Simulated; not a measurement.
# Angle-resolved view of the (100) face of CsCl-type TiFe (8-atom slab), part 3 of 5

Wanted: the bands by layer, the work function or ionisation potential, and valence spectra of the (100) face of CsCl-type TiFe (8-atom slab).

DFT, PBEsol, plane-wave PAW, default files, scalar-relativistic.

So far, work function, upper face (eV): step 3 (relaxation) 4.28.

## (4) Layer-resolved bands, DOS and potential

This is the main run. States are solved along the surface zone's path and weighed by where they lie along the normal, since photoemission sees the top layers.

input.yaml reads:

```yaml
crystal:
  lattice:
    - [2.976, 0.0, 0.0]
    - [0.0, 2.976, 0.0]
    - [0.0, 0.0, 23.416]
  atoms:
    - { symbol: Fe, position: [1.0, 1.0, 0.7035955358], spin: 3.0 }
    - { symbol: Ti, position: [0.5, 0.5, 0.6523234518], spin: 1.0 }
    - { symbol: Fe, position: [1.0, 1.0, 0.5866868785], spin: 3.0 }
    - { symbol: Ti, position: [0.5, 0.5, 0.5282401419], spin: 1.0 }
    - { symbol: Fe, position: [1.0, 1.0, 0.4646358181], spin: 3.0 }
    - { symbol: Ti, position: [0.5, 0.5, 0.40468056], spin: 1.0 }
    - { symbol: Fe, position: [1.0, 1.0, 0.341134267], spin: 3.0 }
    - { symbol: Ti, position: [0.5, 0.5, 0.277587974], spin: 1.0 }
magnetization:
  spin_polarized: true
kpoints:
  mp_grid: { grid: [12, 12, 1] }
scf:
  occupations: { method: fermi_dirac, width: 0.05 }
  n_extra_bands: 8
hamiltonian:
  xc: pbesol
  pseudopotentials: { kind: paw }
output:
  forces: true
  write_potential: true
  volumetric_format: []
  dos:
    projected: true
    de: 0.05
    e_range: [-30, 12]
    method: { smearing: { sigma: 0.15, scheme: gaussian } }
  eigenstates:
    kpoints:
      - [0.5, 0.5, 0.0]
      - [0.475, 0.475, 0.0]
      - [0.45, 0.45, 0.0]
      - [0.425, 0.425, 0.0]
      - [0.4, 0.4, 0.0]
      - [0.375, 0.375, 0.0]
      # [... 40 more points ...]
      - [0.5, 0.42857143, 0.0]
      - [0.5, 0.46428571, 0.0]
    e_range: [-8.0, 4.0]
    unfold:
      supercell_matrix: [[1, 0, 0], [0, 1, 0], [0, 0, 1]]
      layers:
        axis: 3
        edges: [0.106765, 0.372907, 0.406501, 0.574682, 0.619505, 0.874418]
efield:
  axis: 3
  dipole_correction: true
```

Launch:

```sh
$ dft run input.yaml --threads 4 --pin off --max-ram 14336MiB --backend cpu --events-out ev --progress --plain --runs-dir out
```

Numbers of over 12 decimals in the logs are rounded to 6 here.

The program printed:

```text
[...]
Crystal: 8 atoms, lattice volume = 207.386 Å³
Basis set: ecut = 420 eV, 3923 PW (Γ), exchange–correlation on 40×40×320 points (8 copies of the dense FFT grid, shifted against one another)
Bands: 64, of which v1, the nominal top of the filled ones, is band 56 counted from 1 (55 counted from 0)
Symmetry: 8 space group operations
k-points: 28 of 144
[...]
Starting moments: Σ|m| = 16 μB on 8 of 8 sites
[...]
SCF iter   1: F=—  HF=-27691.682623 eV  |F-HF|=—  |Δ(HF+E_count)|=         —  Δρ=1.07e-1 (↑1.07e-1 ↓8.12e-2)  dr2=7.39e1  dr2_m=1.47e1  M=4.312 μB ∫|m|=6.948 μB  β_m=0.41  ethr=3.10e-3  p=0.000 e·Å  D=6.07e-8 V/Å  ΔV_dip=-0.00 eV  dr2_dipole=9.85e0  V_vac-E_F(+/−)=7.94/7.94 eV  ⟨swp⟩=5.5  Hψ=16063  notcnv=0
[...]
SCF iter  59: F=-27690.898362 eV  HF=-27690.898362 eV  |F-HF|=6.11e-8  |Δ(HF+E_count)|=   3.94e-9  Δρ=1.58e-6 (↑1.58e-6 ↓1.19e-6)  dr2=4.39e-8  dr2_m=5.82e-10  M=0.268 μB ∫|m|=3.279 μB  ethr=9.59e-12  p=-0.019 e·Å  D=-1.69e-2 V/Å  ΔV_dip=0.40 eV  dr2_dipole=1.84e-8  V_vac-E_F(+/−)=4.27/3.87 eV  ⟨swp⟩=7.9  Hψ=24422  notcnv=0
[...]
SCF 1 converged in 59 iterations: F = -27690.898362 eV  dr2 = 4.39e-8
[...]
SCF iter   1: F=—  HF=-27690.898362 eV  |F-HF|=—  |Δ(HF+E_count)|=         —  Δρ=1.58e-6 (↑1.58e-6 ↓1.19e-6)  dr2=4.39e-8  dr2_m=5.82e-10  M=0.268 μB ∫|m|=3.279 μB  ethr=3.92e-11  p=-0.019 e·Å  D=-1.69e-2 V/Å  ΔV_dip=0.40 eV  dr2_dipole=1.84e-8  V_vac-E_F(+/−)=4.27/3.87 eV  ⟨swp⟩=1.0  Hψ=17026  notcnv=0
efield: sawtooth ramp at fractional position 0.9406 (kept from the solve that this one continues, or follows in the run), width 0.1000; the density the first Hamiltonian is built on has a dipole p = -0.019 e·Å; the dipole correction subtracts the counter field D = -1.69e-2 V/Å, which shifts the + side's vacuum level by +0.40 eV against the − side's; the planar-averaged density in the ramp window peaks in size at 6.3e-5 e/Å³
[...]
SCF iter   2: F=—  HF=-27697.466414 eV  |F-HF|=—  |Δ(HF+E_count)|=    6.57e0  Δρ=1.25e-1 (↑9.46e-2 ↓1.25e-1)  dr2=9.21e2  dr2_m=1.62e0  M=0.722 μB ∫|m|=2.944 μB  ethr=8.93e-7  p=0.058 e·Å  D=5.10e-2 V/Å  ΔV_dip=-1.19 eV  dr2_dipole=5.04e2  V_vac-E_F(+/−)=2.32/3.52 eV  ⟨swp⟩=3.0  Hψ=29579  notcnv=0
[...]
SCF iter   4: F=—  HF=-27690.898434 eV  |F-HF|=—  |Δ(HF+E_count)|=   1.46e-2  Δρ=5.43e-4 (↑1.59e-4 ↓5.43e-4)  dr2=1.08e-2  dr2_m=1.04e-4  M=0.271 μB ∫|m|=3.337 μB  ethr=8.93e-7  p=-0.020 e·Å  D=-1.77e-2 V/Å  ΔV_dip=0.42 eV  dr2_dipole=6.91e-3  V_vac-E_F(+/−)=4.27/3.85 eV  ⟨swp⟩=1.1  Hψ=9692  notcnv=0
[...]
an SCF along what the orbitals of the run's state read of its open shells (or to have them read: on a GPU, or by another smearing), with the run's symmetry operations kept, reached no lower state that the run goes on to. This is no proof of a minimum
at 5 of the mixer's solves, the last at iteration 19, it left a direction of its history that read negative out of its fit and stepped the other way along it
WARN: the starting moments were not kept: 2 of 8 ended reversed and 1 kept their direction, counting a site from 0.1 μB. The largest reversed, site 7 (counted from 0, in the order of the report's site_moments_mub), started with +1.0 μB and closes at -5.3e-1 μB in its sphere. The net magnetisation is 2.6e-1 μB in size, at most 0.1 of the 16 μB that the starting moments add up to as vectors. The SCF closed on another m [...]
[...]
SCF converged after 59 iterations
an eigenvalue changed by more than its tolerance at an iteration that met the thresholds in force, so the SCF went on 2 times, its first undamped step at iteration 54: the last check found none over its tolerance
Magnetization: 0.2681 μB (56.1341 up, 55.8659 down)
Absolute magnetization: 3.2923 μB (∫|ρ↑−ρ↓|, with the PAW one-centre terms)
[...]
Per-site moments (μB) at R_I (Å): [(1.542252, 0.999383), (-0.322671, 0.999383), (0.021247, 1.035476), (-0.045259, 1.035476), (0.032269, 1.043491), (-0.020744, 1.043491), (0.056733, 1.063133), (-0.526066, 1.063133)]
Free energy (F): -27690.898362 eV
[...]
Internal energy: -27690.834619 eV  (E = F + TS)
E sigma→0 (E₀):  -27690.866490 eV
Entropy (-TS):   -0.063743 eV (-7.968 meV/atom)
Fermi energy:    6.672362 eV
Dipole field:    D = -0.017126 V/Å  (p = -0.019628 e·Å, saw-weighted, corrected)
Work function:   Φ+ = 4.2672 eV   Φ− = 3.8657 eV
[...]
--- Forces (eV/Å), atoms counted from 1 ---
  atom   1  Fe    -0.00000000     0.00000000    -0.02294602
  atom   2  Ti     0.00000000     0.00000000     0.01732312
  atom   3  Fe     0.00000000    -0.00000000     0.00372634
  atom   4  Ti     0.00000000    -0.00000000     0.00611432
  atom   5  Fe     0.00000000    -0.00000000     0.00493973
  atom   6  Ti    -0.00000000     0.00000000    -0.29498412
  atom   7  Fe    -0.00000000    -0.00000000    -0.77927875
  atom   8  Ti     0.00000000    -0.00000000     1.06515546
  max |Σ_I F_I| component: 5.01e-5 eV/Å
--- Band table (eV; the first three rows and the last of 56) ---
  k-point 0 ↑: bands = [... 52 lower, 5.8776, 5.8776, 5.9361, 5.9786, 6.2273, 6.3722, 6.9565, 7.0789, ... 4 higher]
  k-point 1 ↑: bands = [... 52 lower, 5.8572, 5.9256, 6.0089, 6.0788, 6.1172, 6.5529, 6.9333, 7.1918, ... 4 higher]
  k-point 2 ↑: bands = [... 52 lower, 5.7578, 5.8194, 5.9826, 6.0558, 6.4603, 6.7809, 7.0124, 7.4624, ... 4 higher]
  k-point 27 ↓: bands = [... 52 lower, 6.6417, 6.6654, 6.6654, 6.7855, 6.8563, 7.0174, 7.1234, 7.1524, ... 4 higher]
```

The job ended after 5 min (4 threads of Arm Neoverse V1, shared host; peak memory 2.1 GiB; 20 min of CPU time).

Numbers from this step:

```
free energy                                    : -27690.8984 eV
energy at zero smearing                        : -27690.8665 eV
smearing term TS                               : 0.06374 eV
Fermi energy                                   : 6.672 eV
magnetization                                  : 0.2681 μB
absolute magnetization                         : 3.292 μB
site moments                                   : 1.542, -0.3227, 0.02125, -0.04526, 0.03227, -0.02074, 0.05673, -0.5261 μB
zero of energy                                 : Fermi level
share of occupied states in no projected shell : 0.0258 of the occupied states in the window
DOS at the Fermi level                         : 7.724 states/eV/cell
work function, upper face                      : 4.265 eV
work function, lower face                      : 3.867 eV
```

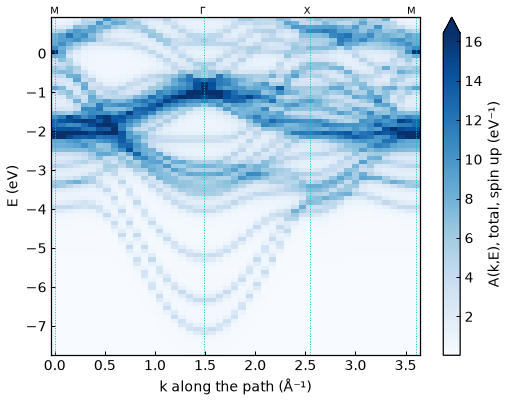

A(k,E), total, spin up over k along the path and E. Zero: Fermi level.

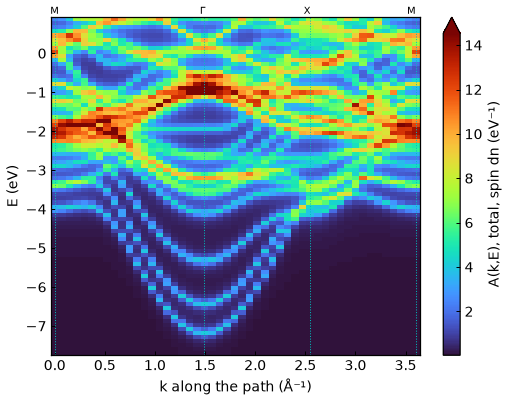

A(k,E), total, spin dn over k along the path and E. Zero: Fermi level.

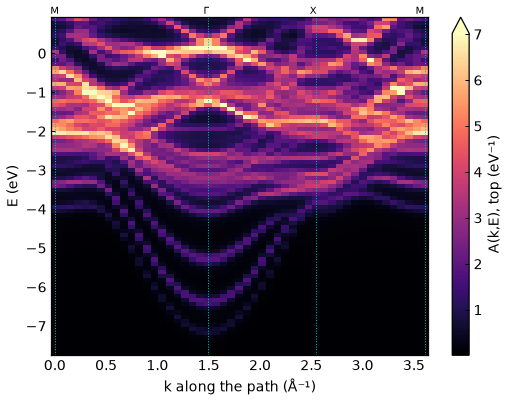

A(k,E), top over k along the path and E. Zero: Fermi level.

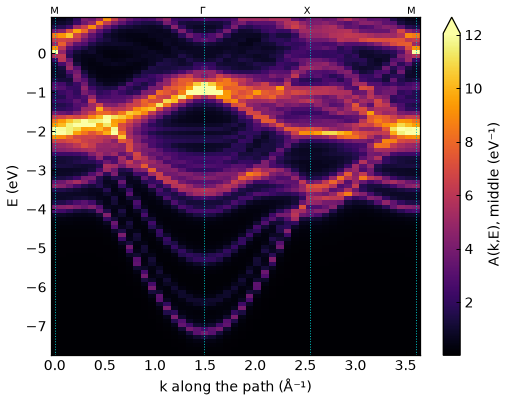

A(k,E), middle over k along the path and E. Zero: Fermi level.

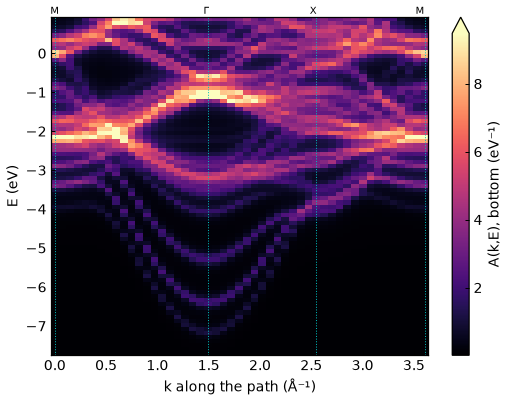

A(k,E), bottom over k along the path and E. Zero: Fermi level.

Peaks of A(k,E) at the labelled points: for each region the eleven nearest the zero at most, each over 6 % of that point's highest, and the highest may be left out; weight and spread sum the levels within three half widths or 0.3 eV, so near peaks share levels. Peaks of the spectral function, the first 40 of 112 rows:

```
point  weight on  E (eV)  A (1/eV)  weight near the peak  rms spread of levels (eV)
    M      total   -1.36     8.593                     5                      0.182
    M      total   -1.18     11.13                     5                      0.179
    M      total   -0.88     12.65                     4                      0.058
    M      total    -0.8     12.59                     5                      0.141
    M      total    -0.5     7.817                     4                      0.168
    M      total   -0.42     7.803                     2                      0.058
    M      total    0.02     28.86                    11                      0.101
    M      total    0.44     18.03                     8                      0.119
    M        top    -1.8         6                 3.584                      0.145
    M        top   -1.36      4.73                 2.003                      0.124
    M        top   -1.18     5.009                 2.178                      0.157
    M        top   -0.78     5.861                  2.45                      0.149
    M        top    -0.5     5.815                 3.098                      0.165
    M        top   -0.42      5.81                 1.941                      0.058
    M        top       0     3.596                  0.86                      0.027
    M        top     0.5     1.213                 0.248                      0.056
    M     middle   -3.96     4.641                 1.142                      0.009
    M     middle   -3.38     5.481                 1.356                      0.014
    M     middle   -2.86     1.368                  0.19                      0.005
    M     middle   -2.48     4.369                  1.94                      0.114
    M     middle   -2.04     14.72                 6.802                      0.132
    M     middle   -1.18     2.212                 0.946                      0.149
    M     middle    -0.9      3.26                 1.303                      0.154
    M     middle    0.06     12.42                 4.309                      0.091
    M     middle    0.44     8.682                 2.753                      0.087
    M     bottom   -3.96     0.797                 0.165                      0.009
    M     bottom   -3.38     4.077                 1.012                      0.015
    M     bottom   -2.88     3.905                 0.875                      0.005
    M     bottom   -2.48     4.027                 2.616                       0.13
    M     bottom   -2.18     13.27                 4.221                      0.113
    M     bottom   -1.74     5.824                 2.395                       0.12
    M     bottom   -1.18     2.395                 1.131                      0.139
    M     bottom    -0.9     3.583                 1.453                      0.154
    M     bottom   -0.02      10.9                 2.831                      0.023
    M     bottom    0.32     6.647                 2.307                      0.135
    Γ      total    -3.5     12.75                     7                      0.159
    Γ      total   -3.18     17.25                     7                      0.133
    Γ      total   -2.86     9.632                     6                      0.207
    Γ      total   -2.66     8.264                     4                      0.125
    Γ      total   -2.22     5.338                     2                      0.145
```

The DOS has structure finer than the step of the table below, so its rows give means over 1 eV, whole bins alone (the curve runs from -8.97 to 0.625 eV). Peaks (eV: height): total -1.2: 18.8; Fe 3d -1.2: 13.3; Ti 3d -3.2: 3.37, -2.0: 4.26; Ti 4s -5.1: 0.688, -4.4: 0.752, -3.1: 1.16, -1.1: 0.635; Fe 4s -5.9: 0.370, -3.8: 1.26, -1.3: 0.447, 0.3: 0.415.

* holds the states left over by the projection beside any projected weight of its own, shared among the starred shells. DOS against E, zero at the Fermi level; means over each step; values in states/eV/cell:

```csv
E (eV),total,Fe 3d,Ti 3d,Ti 4s,Fe 4s,Ti 4p*,Fe 4p*
-8,3.2e-5,0,0,2.1e-5,1.0e-5,0,0
-7,0.222,4.0e-4,7.6e-4,0.144,0.0738,0.00187,7.5e-4
-6,0.667,0.00729,0.0121,0.392,0.241,0.0108,0.00414
-5,1.24,0.0632,0.0844,0.585,0.469,0.0261,0.0102
-4,3.49,0.842,0.902,0.663,1.00,0.0544,0.0233
-3,9.82,5.13,2.89,0.957,0.649,0.108,0.0893
-2,15.0,10.4,3.67,0.224,0.287,0.216,0.189
-1,14.3,9.93,2.90,0.490,0.352,0.310,0.284
0,7.89,4.16,2.76,0.283,0.280,0.206,0.201
```

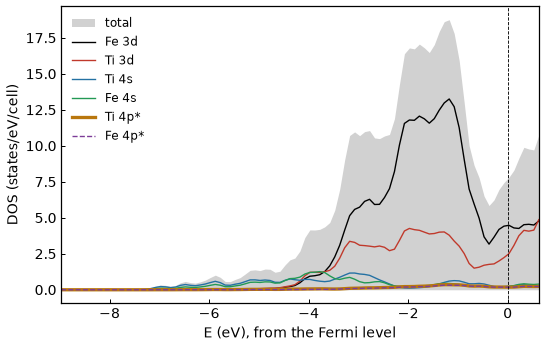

DOS, plotted against E.

This run's widths, added to any smearing of the DOS itself: Gaussian 0.6 eV, Lorentzian 0.05 eV plus 0.05 an eV of depth. Intensity against binding energy, zero at the Fermi level; values in % of the maximum within 13 eV:

| binding energy (eV) | 21.2 eV | 60 eV | 400 eV | 1486.7 eV | 8047.8 eV |
| --- | --- | --- | --- | --- | --- |
| -1 | 0.922 | 0.923 | 0.886 | 0.906 | 1.23 |
| 0 | 24.0 | 27.5 | 23.5 | 22.3 | 24.8 |
| 1 | 83.9 | 87.6 | 87.3 | 87.5 | 89.3 |
| 2 | 90.8 | 86.6 | 86.5 | 86.6 | 77.4 |
| 3 | 56.7 | 46.3 | 45.1 | 49.8 | 99.0 |
| 4 | 16.6 | 11.3 | 10.9 | 16.8 | 86.9 |
| 5 | 2.82 | 1.95 | 2.28 | 6.09 | 51.1 |
| 6 | 0.926 | 0.681 | 0.930 | 3.18 | 29.6 |
| 7 | 0.405 | 0.319 | 0.416 | 1.26 | 11.2 |
| 8 | 0.221 | 0.186 | 0.194 | 0.319 | 1.77 |

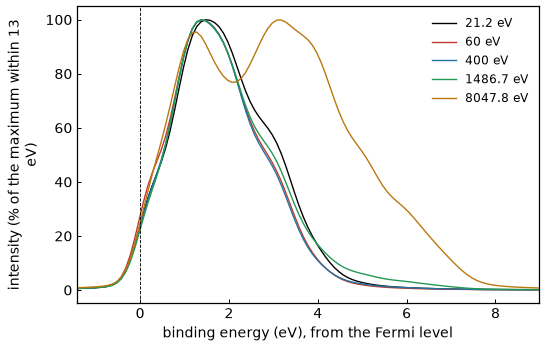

Intensity against binding energy.

Maxima picked by a test of local sharpness, so broad peaks and shoulders can be missing; peaks within 0.45 eV of a curve's cut are left out. Valence peaks, by row:

| photon energy (eV) | binding energy (eV) | height (% of the maximum within 13 eV) | main shell | its share (%) |
| --- | --- | --- | --- | --- |
| 21.2 | 1.5 | 100 | Fe 3d | 55.62 |
| 60 | 1.4 | 100 | Fe 3d | 82.31 |
| 400 | 1.4 | 100 | Fe 3d | 91.46 |
| 1487 | 1.4 | 100 | Fe 3d | 89.5 |
| 8048 | 3.15 | 100 | Fe 4s | 44.9 |
| 8048 | 1.25 | 95.6 | Fe 3d | 52.48 |

The planar mean, electrostatic potential oscillates, so the rows of the table below give means over windows of 1.46 Å about each position, cut where the curve ends. Its maxima inside the range that stand out by 2 % of the span (Å: eV): 7.3: -6.77, 8.8: -6.87, 10.1: -8.03, 11.6: -6.74, 13.0: -8.46, 14.5: -5.92. Its minima: 6.4: -10.5, 8.0: -11.3, 9.5: -10.4, 10.8: -11.4, 12.4: -10.3, 13.8: -11.4, 16.2: -11.8.

From the Fermi level. Planar mean, electrostatic potential against z; means over each step:

```
z (Å)  planar mean, electrostatic potential (eV)
 0.73                                       3.92
 2.19                                       3.86
 3.65                                       3.71
 5.11                                      0.876
 6.57                                      -8.65
 8.03                                      -9.13
 9.49                                      -9.01
10.95                                      -9.33
12.41                                      -9.06
13.87                                      -9.14
15.33                                      -9.81
16.79                                      -6.89
18.25                                       3.59
19.71                                       4.24
21.17                                       4.26
22.63                                       4.17
```

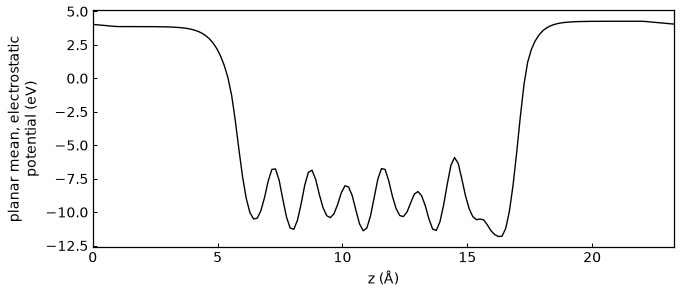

Planar mean, electrostatic potential, plotted against z.

Shapes are the site's partial DOS without matrix elements, which overweights lines from ligand s bands. Table of intensity by emission energy less the core level's binding energy, zero at the Fermi level; read off at these points; values in % of the unpolarised maximum:

| emission energy less the core level's binding energy (eV) | Fe L-alpha | Ti L-alpha |
| --- | --- | --- |
| -8.50 | 0.496 | 0.470 |
| -8.00 | 0.589 | 0.569 |
| -7.50 | 0.713 | 0.710 |
| -7.00 | 0.886 | 0.928 |
| -6.50 | 1.14 | 1.30 |
| -6.00 | 1.56 | 1.97 |
| -5.50 | 2.28 | 3.28 |
| -5.00 | 3.71 | 6.20 |
| -4.50 | 6.98 | 13.6 |
| -4.00 | 14.4 | 29.0 |
| -3.50 | 28.8 | 51.5 |
| -3.00 | 48.1 | 72.5 |
| -2.50 | 68.3 | 84.1 |
| -2.00 | 90.0 | 96.4 |
| -1.68 | 98.6 | 99.9 |
| -1.50 | 99.9 | 98.2 |
| -1.00 | 86.0 | 79.1 |
| -0.50 | 54.2 | 53.6 |
| 0.00 | 26.6 | 30.1 |
| 0.50 | 9.81 | 9.39 |
| 1.00 | 4.08 | 3.07 |

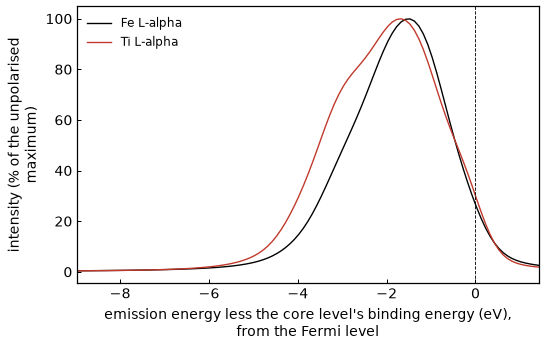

Intensity against emission energy less the core level's binding energy.

Recipe: projected DOS times atomic cross section and asymmetry factor (unpolarised light, 45° from the beam), occupied states only, Fermi edge at 300 K, a Lorentzian width of 0.05 eV growing by 0.05 eV per eV of binding energy, and a resolution of 0.6 eV. Each atom is damped by exp[−depth/(λ cos θ)], θ = 0° from the normal, λ from the universal curve. Curves are cut 10 eV under the photon energy, above any shell that the free atom's threshold puts out of reach, or at the lower edge of the window: 9 eV at 21.2 eV, 9 eV at 60 eV, 9 eV at 400 eV, 9 eV at 1486.7 eV and 9 eV at 8047.8 eV. A star in tables and legends marks shells that hold the states left over by the projection (2.6 % of the filled ones), a stand-in for orbitals that the files don't project on. Matrix elements of the solid and inelastic losses aren't modelled, nor non-dipole terms, which matter above 3 keV.

How the area divides among the shells (%):

| shell | 21.2 eV | 60 eV | 400 eV | 1486.7 eV | 8047.8 eV |
| --- | --- | --- | --- | --- | --- |
| Fe 4s | 0.2 | 0.2 | 1.0 | 6.3 | 42.3 |
| Fe 3d | 50.3 | 78.5 | 88.5 | 80.9 | 26.4 |
| Ti 4s | 0.4 | 0.2 | 0.8 | 4.7 | 28.1 |
| Ti 3d | 48.9 | 21.0 | 9.6 | 7.4 | 1.9 |

Regions along c: top from 14.5 to 20.5 Å, middle from 9.5 to 13.5 Å, bottom from 2.5 to 8.7 Å.

The largest force component on a free atom is 0.023 eV/Å, so the atoms are at rest for these settings too. At the Fermi level the DOS is 7.72 states/eV a cell, and on the broadened curves Fe 3d holds 58 % of the total there.

(Continued in part 4 of 5.)

[Logs are printed without paths, hosts, clocks, repeated set-up lines and the standing remarks that a program may print on its own settings, such as how far it seeks lower states.]

[Hosts, paths, dates, database ids (printed as entryN), source tags and the programs' standing remarks are cut or masked in the printed files.]

[Maps of the electrostatic potential energy from the program leave out the sawtooth potential of an applied field or a dipole correction, so their vacuum need not be flat; work functions include it.]
